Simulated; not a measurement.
# WCl₂O (triplet): geometry optimisation

Where does this start of WCl₂O (triplet) end when it is relaxed?

The runs use an electronic-structure code, Gaussian basis; UKS PBE0/def2-TZVP.

**1. The starting structure**

4 atoms, charge 0, spin multiplicity 3.

Atoms are counted from 1 here; the program's logs count them from 0.

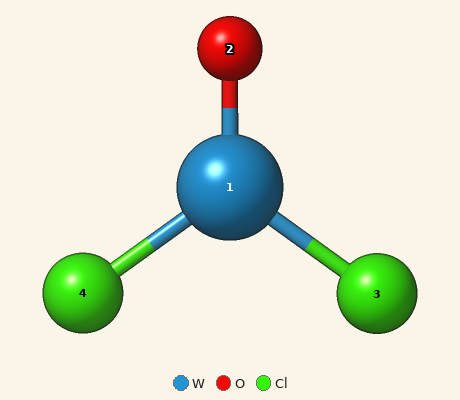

As it starts; tungsten blue, oxygen red, chlorine green; atoms are numbered from 1 in the order of the file.

Geometry (Å):

```xyz
4
charge 0, multiplicity 3
W     0.2353    0.0013   -0.0125
O     1.8992    0.0107   -0.1009
Cl   -1.0487    1.7575    0.0531
Cl   -1.0286   -1.7692    0.0573
```

The start was built by rule and, where that kept it together, relaxed with GFN2-xTB. Sticks and bond lists go by distance. No spin-orbit coupling is included. Elements past krypton take def2 core potentials.

**2. The run**

File in.yaml:

```yaml
crystal:
  periodic: [false, false, false]
  atoms:
    - {symbol: W, position_ang: [0.235310, 0.001325, -0.012505]}
    - {symbol: O, position_ang: [1.899236, 0.010692, -0.100933]}
    - {symbol: Cl, position_ang: [-1.048681, 1.757517, 0.053089]}
    - {symbol: Cl, position_ang: [-1.028603, -1.769211, 0.057307]}
basis:
  gaussian: {orbitals: def2-TZVP}
magnetization: {spin_polarized: true, initial_magnetization: 2}
hamiltonian: {xc: pbe0}
relax: {f_tol: 0.004, max_steps: 80}
```

Run with:

```sh
$ dft run in.yaml --threads 1 --pin off --events-out ev --progress --plain --max-ram 2176MiB
```

What it wrote:

```text
Functional definition: PBE0
  name "PBE0"
  cite "Adamo & Barone, J. Chem. Phys. 110, 6158 (1999) doi:10.1063/1.478522"
  cite "Perdew, Burke & Ernzerhof, Phys. Rev. Lett. 77, 3865 (1996) doi:10.1103/PhysRevLett.77.3865"
  parent pbe
  parameter a = 0.25
  parameter kappa = 0.804
  parameter beta = 0.06672455060314922
  exchange = (1 - a)*pbe_x(kappa = kappa, mu = beta*pi^2/3) + a*exact_x
  correlation = pbe_c(beta = beta)
1087 factors; their error is unknown
mean field evaluation 1: about -28905.5664 eV, gradient 4.4e1 eV
mean field evaluation 2: about -28811.1431 eV, gradient 1.5e2 eV
mean field evaluation 4: about -28912.2361 eV, gradient 6.0e0 eV
mean field evaluation 8: about -28912.4087 eV, gradient 1.1e-1 eV
mean field evaluation 16: about -28912.5044 eV, gradient 3.7e-4 eV
mean field -28912.50441696 eV, -1062.5149397239 hartree, gradient 3.7e-5 eV, S^2 2.016022; 0 other end points of the search recorded, 0 dependent functions left out
the calculation of the forces begins
reference -28912.50444765 eV, -1062.5149408516 hartree; 29, 27 occupied and 116, 118 virtual orbitals, 1087 factors
relax step   1: F+E_penalty+E_count = -28912.50441696 eV  Δ(F+E_penalty+E_count) = +0.000e0 eV  max|allowed force component| = 2.016e0 eV/Å  Δτ_max = 0.0000 Å  (35 SCF iters, accepted)
these checks for a lower state are left out or cut short: starts, cluster_reference, orbital_swaps, neighbouring_geometries, increment
1087 factors; their error is unknown
mean field -28912.76866232 eV, -1062.5246505618 hartree, gradient 1.3e-5 eV, S^2 2.020435; 0 other end points of the search recorded, 0 dependent functions left out
the calculation of the forces begins
reference -28912.76869242 eV, -1062.5246516678 hartree; 29, 27 occupied and 116, 118 virtual orbitals, 1087 factors
relax step   2: F+E_penalty+E_count = -28912.76866232 eV  Δ(F+E_penalty+E_count) = -2.642e-1 eV  max|allowed force component| = 6.647e-1 eV/Å  Δτ_max = 0.1948 Å  (45 SCF iters, accepted)
these checks for a lower state are left out or cut short: starts, cluster_reference, orbital_swaps, neighbouring_geometries, increment
1087 factors; their error is unknown
mean field evaluation 32: about -28912.7093 eV, gradient 4.3e-3 eV
mean field -28912.79927745 eV, -1062.5257756471 hartree, gradient 1.5e-5 eV, S^2 2.019277; 0 other end points of the search recorded, 0 dependent functions left out
the calculation of the forces begins
reference -28912.79930771 eV, -1062.5257767590 hartree; 29, 27 occupied and 116, 118 virtual orbitals, 1087 factors
relax step   3: F+E_penalty+E_count = -28912.79927745 eV  Δ(F+E_penalty+E_count) = -3.062e-2 eV  max|allowed force component| = 2.757e-1 eV/Å  Δτ_max = 0.0616 Å  (43 SCF iters, accepted)
these checks for a lower state are left out or cut short: starts, cluster_reference, orbital_swaps, neighbouring_geometries, increment
1087 factors; their error is unknown
mean field -28912.80018241 eV, -1062.5258089037 hartree, gradient 1.6e-5 eV, S^2 2.018830; 0 other end points of the search recorded, 0 dependent functions left out
the calculation of the forces begins
reference -28912.80021271 eV, -1062.5258100171 hartree; 29, 27 occupied and 116, 118 virtual orbitals, 1087 factors
relax step   4: F+E_penalty+E_count = -28912.80018241 eV  Δ(F+E_penalty+E_count) = -9.050e-4 eV  max|allowed force component| = 3.078e-2 eV/Å  Δτ_max = 0.0074 Å  (39 SCF iters, accepted)
these checks for a lower state are left out or cut short: starts, cluster_reference, orbital_swaps, neighbouring_geometries, increment
1087 factors; their error is unknown
mean field -28912.80019565 eV, -1062.5258093905 hartree, gradient 1.5e-5 eV, S^2 2.018799; 0 other end points of the search recorded, 0 dependent functions left out
the calculation of the forces begins
reference -28912.80022595 eV, -1062.5258105039 hartree; 29, 27 occupied and 116, 118 virtual orbitals, 1087 factors
relax step   5: F+E_penalty+E_count = -28912.80019565 eV  Δ(F+E_penalty+E_count) = -1.324e-5 eV  max|allowed force component| = 2.022e-3 eV/Å  Δτ_max = 0.0013 Å  (41 SCF iters, accepted)
1087 factors; their error is unknown
mean field evaluation 64: about -28912.7098 eV, gradient 1.2e-1 eV
mean field -28912.80019565 eV, -1062.5258093905 hartree, gradient 1.5e-5 eV, S^2 2.018799; 1 other end points of the search recorded, 0 dependent functions left out
the calculation of the forces begins
reference -28912.80022595 eV, -1062.5258105039 hartree; 29, 27 occupied and 116, 118 virtual orbitals, 1087 factors
Total energy: -28912.80022595 eV, -1062.5258105039 hartree
Atom 0 at     0.143984     0.000811    -0.007652 Å, force     0.002022     0.000011    -0.000107 eV/Å
Atom 1 at     1.818395     0.010237    -0.096637 Å, force    -0.001243    -0.000007     0.000066 eV/Å
Atom 2 at    -0.963889     1.984790     0.048243 Å, force    -0.000397     0.001351     0.000019 eV/Å
Atom 3 at    -0.941229    -1.995514     0.053003 Å, force    -0.000381    -0.001356     0.000022 eV/Å
Dipole moment:    -0.141148    -0.000795     0.007501 e Å
```

It took 2.8 min on 1 thread of AMD EPYC, shared host; peak memory 0.42 GiB.

Step by step:

| step | energy from step 1 (eV) | largest force component (eV/Å) |
| --- | --- | --- |
| 1 | 0.0000 | 2.0162 |
| 2 | -0.2642 | 0.6647 |
| 3 | -0.2949 | 0.2757 |
| 4 | -0.2958 | 0.0308 |
| 5 | -0.2958 | 0.0020 |

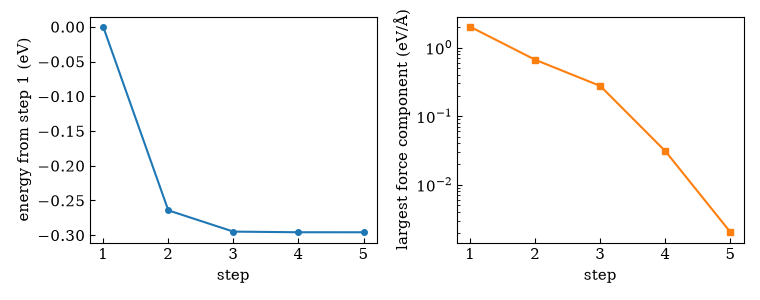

Energy and largest force along the relaxation.

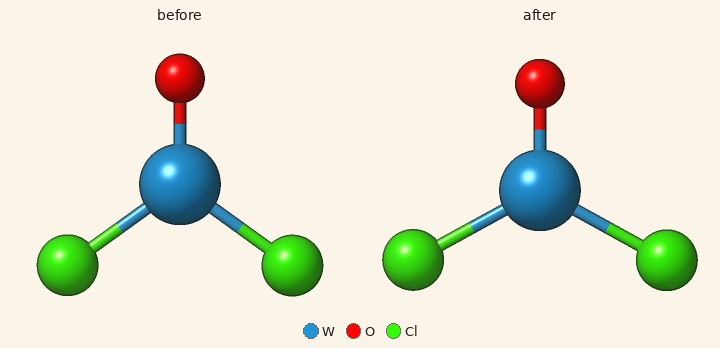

The geometry before (left) and after (right).

Close pairs (by a distance rule), those that changed most:

```csv
bond,before (Å),after (Å),change (Å)
W1–Cl4,2.176,2.273,+0.097
W1–Cl3,2.176,2.273,+0.097
W1–O2,1.666,1.677,+0.010
```

Mulliken charges at the end point, from the report:

```csv
atom,value (e)
W1,1.09
O2,-0.42
Cl3,-0.33
Cl4,-0.33
```

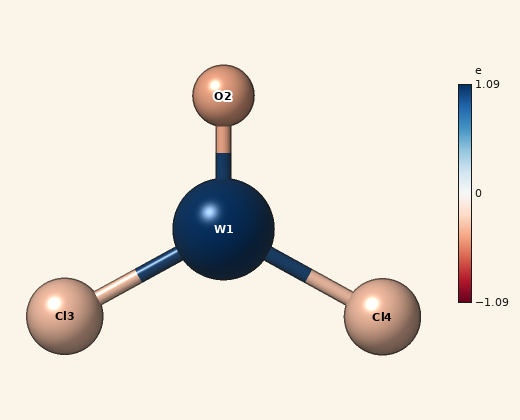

Mulliken charges at the end point, from the report, as colours on the atoms.

At the end: Bond lengths: W1–O2 1.677 Å, W1–Cl3 2.273 Å, W1–Cl4 2.273 Å. Angles: O2–W1–Cl3 118.9°, O2–W1–Cl4 118.9°, Cl3–W1–Cl4 122.2°.

**3. Outcome**

| quantity | value |
| --- | --- |
| steps | 5 |
| energy gained | 0.296 eV |
| shift from the start (rms) | 0.182 Å |
| total energy | -28912.8002 eV |
| dipole moment | 0.68 D |
| ⟨S²⟩ | 2.019 |

In words: The bonds of the start are those of the end. W1–Cl4 went from 2.176 to 2.273 Å. No vibrations were run, so this is a stationary point, not a proven minimum, and this spin need not be the ground state's.
